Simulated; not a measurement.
TiPt₈: single-point calculation

- system: TiPt₈ (I4/mmm, 9 atoms in the cell)
- method: DFT PBEsol, scalar-relativistic, plane waves, PAW, no spin polarisation

The structure derives from an entry of the Crystallography Open Database. Figures and captions count atoms from 1; the log counts them from 0 in places.

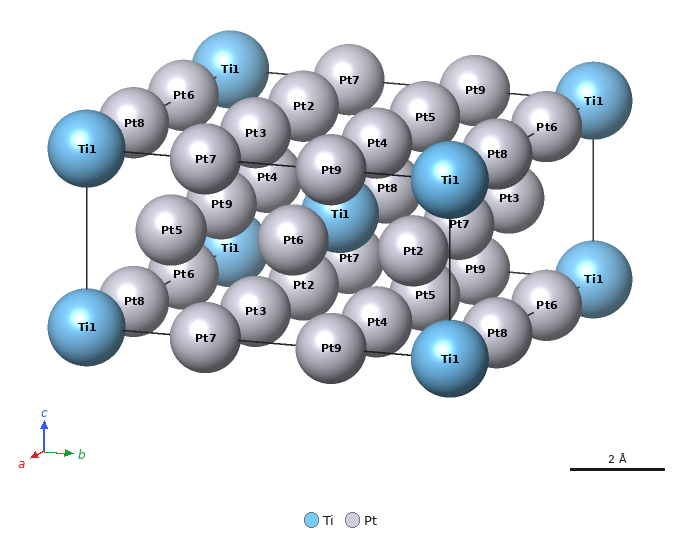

**Figure 1.** The input geometry (spheres-only view of the cell 2 times as large as that of the calculation, set on its symmetry axes, seen slightly off an axis; atoms are numbered from 1 in the order of the input).

Summary:

| quantity | value |
| --- | --- |
| outcome | converged |
| space group (tolerance 0.01 Å) | I4/mmm (139) |
| electrons treated | 156 |
| free energy | −101548.4967 eV |
| Fermi energy | 22.677 eV |
| gap on the k-point mesh | none (metallic) |
| pressure | −0.77 GPa |
| largest force (length of the vector) | 1.117 eV/Å |
| hardware | 2 threads of Arm Neoverse N1, 98 GiB of memory available, shared host |
| wall time | 1.8 min (CPU time 3.6 min) |
| peak memory | 1.1 GiB |

Notes:

Spin–orbit coupling is left out, which matters for Pt.

Input file:
```yaml
crystal:
  lattice:
    - [0.0, 0.0, 3.897]
    - [-4.156, 4.156, 1.9485]
    - [-4.156, -4.156, 1.9485]
  atoms:
    - { symbol: Ti, position: [0.0, 0.0, 0.0] }
    - { symbol: Pt, position: [0.333, 0.0, 0.334] }
    - { symbol: Pt, position: [0.667, 0.666, 0.0] }
    - { symbol: Pt, position: [0.667, 0.0, 0.666] }
    - { symbol: Pt, position: [0.333, 0.334, 0.0] }
    - { symbol: Pt, position: [0.327, 0.673, 0.673] }
    - { symbol: Pt, position: [0.0, 0.327, 0.673] }
    - { symbol: Pt, position: [0.673, 0.327, 0.327] }
    - { symbol: Pt, position: [0.0, 0.673, 0.327] }
basis:
  ecutwfc: 420
  fft_grid_basis: typed
kpoints:
  mp_grid: { grid: [10, 10, 10] }
hamiltonian:
  xc: pbesol
  pseudopotentials: { kind: paw }
scf:
  occupations: { method: gaussian, width: 0.05 }
output:
  forces: true
  stress: true
  eigenvalues: true
  bader: true
  write_density: true
  volumetric_format: npy
```

Run as:
```bash
dft run input.yaml --threads 2 --pin off --max-ram 4096MiB --backend cpu --events-out ev --progress --plain --runs-dir out
```

Log:
```
Engine: dft, aarch64-unknown-linux-gnu
Pseudopotentials: kind: paw
Pseudopotential: Ti, paw, valence charge 12, recommended cutoff 420 eV (normal), Ti.paw
Pseudopotential: Pt, paw, valence charge 18, recommended cutoff 420 eV (normal), Pt.paw
Functional definition: PBEsol
  exchange = pbesol_x
  correlation = pbesol_c
Crystal: 9 atoms, lattice volume = 134.621 Å³
Basis set: ecut = 420 eV, 2627 PW (Γ), exchange–correlation on 54×90×90 points (8 copies of the dense FFT grid, shifted against one another)
Bands: 94, of which v1, the nominal top of the filled ones, is band 78 counted from 1 (77 counted from 0)
Symmetry: 16 space group operations
Space group: I4/mmm (ITA 139), of the structure as read, at distance tolerance 5.1e-5 Å
k-points: 102 of 1000
Non-local potential: Ti, projectors of the file, l = 0: 3, l = 1: 2, l = 2: 3, l = 3: 1
Non-local potential: Pt, projectors of the file, l = 0: 3, l = 1: 2, l = 2: 2, l = 3: 1
PAW form: soft (Blöchl's): semilocal exchange-correlation on the pseudo side does not see the compensation charge
PAW frozen core: Ti, regenerated for the run's functional, and the local potential with it (the file was generated under x = pbe(κ = 0.804, μ = 0.2195149727645171), c = pbe(β = 0.06672455060314922))
PAW frozen core: Pt, regenerated for the run's functional, and the local potential with it (the file was generated under x = pbe(κ = 0.804, μ = 0.2195149727645171), c = pbe(β = 0.06672455060314922))
PAW one-centre angular grid: Ti, 590 points (default); XC on 64 Gauss nodes
PAW one-centre angular grid: Pt, 590 points (default); XC on 64 Gauss nodes
Initial density: superposition of atomic densities (neutral atoms: chi_scale 0, normalization atom), corrected by the library's trained network
Initial wavefunctions: pseudopotential atomic-orbital guess
Functional: x = pbesol(κ = 0.804, μ = 0.12345679012345678), c = pbesol(β = 0.046)
SCF iter   1: F=—  HF=-101548.509498 eV  |F-HF|=—  |Δ(HF+E_count)|=         —  Δρ=8.04e-3  dr2=1.08e-1  ethr=1.77e-3  ⟨swp⟩=5.3  Hψ=30369  notcnv=0  defer=287
preconditioner: auto → Kerker (q_TF=auto, 2.796 Å⁻¹)  [metal: Δε(μ)=0.003 eV  Ē_g=7.313 eV  σ=0.050 eV  W_gap=0.03  n_scr=52 (ndim 8)  ℏωp=29.3 eV  f_vac=0.000  D(μ)=9.04/eV (n_scr^D=94)]
SCF iter   2: F=—  HF=-101548.500576 eV  |F-HF|=—  |Δ(HF+E_count)|=   8.92e-3  Δρ=4.04e-3  dr2=2.93e-2  ethr=6.89e-5  ⟨swp⟩=2.0  Hψ=14861  notcnv=0  defer=486
SCF iter   3: F=—  HF=-101548.496787 eV  |F-HF|=—  |Δ(HF+E_count)|=   3.79e-3  Δρ=5.53e-4  dr2=6.55e-4  ethr=1.88e-5  ⟨swp⟩=2.0  Hψ=12649  notcnv=0  defer=486
SCF iter   4: F=—  HF=-101548.496749 eV  |F-HF|=—  |Δ(HF+E_count)|=   3.80e-5  Δρ=1.04e-4  dr2=4.57e-5  ethr=4.20e-7  ⟨swp⟩=1.6  Hψ=9280  notcnv=0  defer=486
SCF iter   5: F=—  HF=-101548.496743 eV  |F-HF|=—  |Δ(HF+E_count)|=   6.31e-6  Δρ=2.77e-5  dr2=8.59e-7  ethr=2.93e-8  ⟨swp⟩=1.6  Hψ=9691  notcnv=0  defer=486
SCF iter   6: F=-101548.496743 eV  HF=-101548.496743 eV  |F-HF|=3.76e-8  |Δ(HF+E_count)|=   9.84e-8  Δρ=6.00e-6  dr2=6.15e-8  ethr=6.41e-11  ⟨swp⟩=8.2  Hψ=36261  notcnv=0
SCF 1 converged in 6 iterations: F = -101548.496743 eV  dr2 = 6.15e-8
  greatest PAW one-centre occupation: 1.000 electrons in one spin orbital (limit 2), on the Pt atom at site 4 (counted from 0), in its partial waves of l = 0
SCF converged after 6 iterations
Free energy (F): -101548.496743 eV
Harris-Foulkes:  -101548.496743 eV  (|F-HF|=3.76e-8)
Internal energy: -101548.485392 eV  (E = F + TS)
E sigma→0 (E₀):  -101548.491067 eV
Entropy (-TS):   -0.011351 eV (-1.261 meV/atom)
Fermi energy:    22.676557 eV
--- Per-component energies (eV) ---
  E_band       = -1201.972391
  E_kinetic    = 5380.559115
  E_local      = -12603.846218  (includes V_loc(G=0)·N_el)
  E_nonlocal   = 1627.890678
  E_hartree    = 4719.020583
  E_xc         = -2184.234565
  E_vxc        = -2547.150026  (∫ρ·V_xc dr)
  E_paw        = -75551.852210  (= ΣΔE_a)
  E_vpaw       = -2497.448613  (= ΣTr[D̂ρ^β])
  E_aug_tail   = 0.001590  (compensation charges beyond the density's cutoff)
  E_ewald      = -22938.459599
  E_core_change = 2.435234  (= ΣΔE_core)
  E_smearing   = -0.011351  (= −TS)
  E_closure    = 0.000000  (closes the sum)
  Σ components = -101548.496743   (vs F -101548.496743, Δ=0.00e0)
--- Forces (eV/Å), atoms counted from 1 ---
  atom   1  Ti     0.00000000     0.00000000     0.00000000
  atom   2  Pt     0.78997176     0.78997176     0.00000000
  atom   3  Pt    -0.78997176     0.78997176     0.00000000
  atom   4  Pt    -0.78997176    -0.78997176     0.00000000
  atom   5  Pt     0.78997176    -0.78997176     0.00000000
  atom   6  Pt     0.26475799     0.00000000     0.00000000
  atom   7  Pt     0.00000000     0.26475799    -0.00000000
  atom   8  Pt    -0.26475799     0.00000000     0.00000000
  atom   9  Pt    -0.00000000    -0.26475799    -0.00000000
  max |Σ_I F_I| component: 1.11e-16 eV/Å
--- Stress (GPa, compression-positive) ---
       -1.306350       0.000000       0.000000
        0.000000      -1.306350       0.000000
        0.000000      -0.000000       0.312789
  P = ⅓ Tr σ = -0.7666 GPa (-7.666 kbar)
--- Band table (eV; the first three rows and the last of 102) ---
  k-point 0: bands = ["-75.9407", "-75.9195", "-75.9195", "-75.9130", "-75.8942", "-75.8934", "-75.8858", "-75.8858", "-34.5845", "-30.2492", "-30.2492", "-30.2476", "-30.2288", "-30.2288", "-30.2158", "-30.2082", "-30.2068", "-30.1678", "-30.1509", "-30.1246", "-30.1246", "-30.0591", "-30.0224", "-30.0224", "-30.0199", "-30.0090", "-30.0033", "-30.0033", "-30.0023", "-29.9927", "-29.9093", "-29.9093", "-29.9093", "-10.9362", "-10.9362", "-10.9059", "12.5460", "15.7402", "15.7402", "16.0053", "16.2724", "16.4579", "16.6053", "16.6053", "16.6344", "16.8561", "16.8561", "17.1684", "17.2571", "17.6942", "17.6942", "17.9286", "18.3561", "18.7977", "18.7977", "18.9373", "19.0134", "19.3009", "19.6020", "19.6020", "20.2389", "20.6079", "20.6079", "20.6578", "20.7524", "20.7524", "20.8644", "20.8900", "21.3659", "21.4650", "21.5622", "21.5622", "21.5780", "21.7223", "21.7523", "21.7523", "21.9857", "21.9945", "22.1754", "22.1754", "22.1856", "23.5884", "24.0876", "24.0876", "24.1044", "24.1092", "26.8764", "26.8764", "27.2744", "28.3320", "31.3407", "31.3407", "31.6682", "31.9397"]
  k-point 1: bands = ["-75.9403", "-75.9201", "-75.9195", "-75.9131", "-75.8941", "-75.8933", "-75.8858", "-75.8857", "-34.5845", "-30.2732", "-30.2518", "-30.2417", "-30.2360", "-30.2312", "-30.2114", "-30.1931", "-30.1926", "-30.1702", "-30.1471", "-30.1270", "-30.1167", "-30.0612", "-30.0300", "-30.0251", "-30.0177", "-30.0107", "-30.0035", "-30.0012", "-29.9975", "-29.9902", "-29.9135", "-29.9110", "-29.9109", "-10.9363", "-10.9362", "-10.9059", "12.6051", "15.6600", "15.7893", "15.9880", "16.2774", "16.4101", "16.5865", "16.6003", "16.6173", "16.8808", "16.9835", "17.2224", "17.2729", "17.6050", "17.6597", "17.9435", "18.3737", "18.6685", "18.6715", "18.9353", "19.0406", "19.3083", "19.6059", "19.7237", "19.9251", "20.4100", "20.4236", "20.5177", "20.6834", "20.8866", "20.8945", "21.1853", "21.2256", "21.3250", "21.4786", "21.6107", "21.7323", "21.7911", "21.8112", "21.9149", "22.0500", "22.1034", "22.2650", "22.2702", "22.2865", "23.6912", "24.0748", "24.0914", "24.1174", "24.1707", "26.6485", "26.7559", "27.6356", "28.5530", "30.7019", "30.7825", "32.3439", "32.3614"]
  k-point 2: bands = ["-75.9394", "-75.9217", "-75.9192", "-75.9133", "-75.8940", "-75.8932", "-75.8857", "-75.8854", "-34.5845", "-30.2972", "-30.2580", "-30.2568", "-30.2374", "-30.2368", "-30.2010", "-30.1740", "-30.1686", "-30.1636", "-30.1375", "-30.1332", "-30.0972", "-30.0672", "-30.0415", "-30.0328", "-30.0214", "-30.0122", "-30.0035", "-29.9943", "-29.9888", "-29.9840", "-29.9258", "-29.9159", "-29.9158", "-10.9364", "-10.9363", "-10.9059", "12.7805", "15.4124", "15.8937", "15.9341", "16.2952", "16.3591", "16.5434", "16.5982", "16.6865", "16.9523", "17.2128", "17.2554", "17.3309", "17.4488", "17.6960", "17.8798", "18.3500", "18.3651", "18.4603", "18.8093", "19.1840", "19.3202", "19.6151", "19.6435", "19.9181", "19.9874", "20.0409", "20.4298", "20.6331", "20.8756", "20.9116", "20.9824", "21.1574", "21.3176", "21.5631", "21.5951", "21.6983", "21.7611", "21.8422", "22.0566", "22.4765", "22.4853", "22.4854", "22.6384", "22.6933", "23.9422", "24.0347", "24.0593", "24.1566", "24.3830", "26.3679", "26.4817", "28.2808", "29.0950", "30.0009", "30.0613", "32.4146", "32.6981"]
  k-point 101: bands = ["-75.9223", "-75.9223", "-75.9196", "-75.9186", "-75.8982", "-75.8922", "-75.8921", "-75.8863", "-34.5838", "-30.3586", "-30.3181", "-30.3049", "-30.3037", "-30.2070", "-30.2043", "-30.1927", "-30.1582", "-30.1453", "-30.1246", "-30.0655", "-30.0475", "-30.0381", "-30.0349", "-30.0260", "-30.0204", "-30.0038", "-29.9828", "-29.9700", "-29.9640", "-29.9628", "-29.9625", "-29.9622", "-29.9281", "-10.9344", "-10.9344", "-10.9223", "15.7573", "15.9065", "15.9072", "16.0700", "16.0959", "16.2666", "16.2792", "17.0647", "17.0781", "17.5498", "17.7694", "17.7963", "18.0812", "18.1059", "18.2617", "18.2725", "18.3467", "18.3644", "18.4417", "18.6871", "18.8387", "18.8998", "18.9918", "19.3517", "19.3890", "19.7939", "19.8487", "19.8835", "20.0110", "20.1719", "20.2181", "20.2615", "20.4275", "20.4441", "20.6623", "20.7359", "21.5116", "21.5763", "21.6289", "21.6301", "22.6576", "22.6901", "22.8310", "23.0981", "23.9567", "24.0274", "24.1439", "24.5108", "24.5349", "25.0580", "25.7947", "25.8131", "26.3978", "28.3630", "28.4715", "28.5941", "29.1919", "30.4335"]
--- Bader charges: 9 sites ---
  site symbol  charge [e]  shift [e]
     0     Ti      1.5998     0.0045
     1     Pt     -0.2392     0.0008
     2     Pt     -0.2392     0.0008
     3     Pt     -0.2392     0.0008
     4     Pt     -0.2392     0.0008
     5     Pt     -0.1608     0.0003
     6     Pt     -0.1608     0.0003
     7     Pt     -0.1608     0.0003
     8     Pt     -0.1608     0.0003
  estimated error of the sums over rays = 6.7e-4 e
```

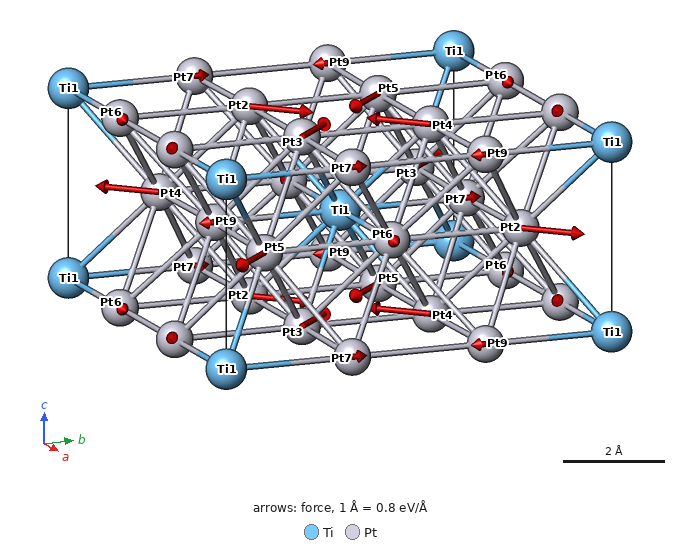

**Figure 2.** Forces on the atoms as red arrows (ball-and-stick view of the cell 2 times as large as that of the calculation, set on its symmetry axes, seen slightly off an axis; atoms are numbered from 1 in the order of the input). The largest act on Pt2, Pt3, Pt4, Pt5 (1.12 eV/Å). The geometry is not a stationary point of this energy.

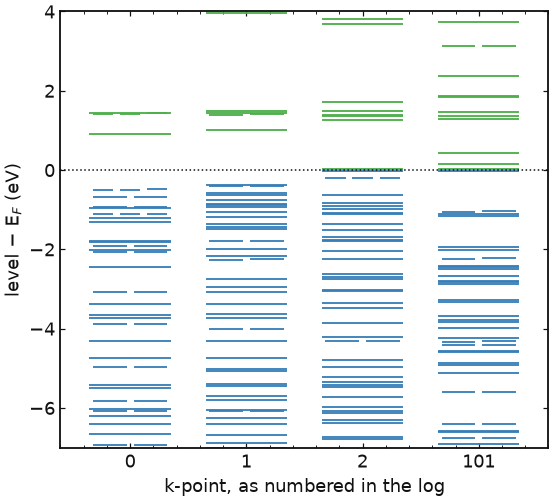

**Figure 3.** Kohn–Sham levels near the Fermi level (dotted) at the few k-points that the log prints; levels within 0.02 eV of each other stand side by side. The system is metallic on the full mesh.
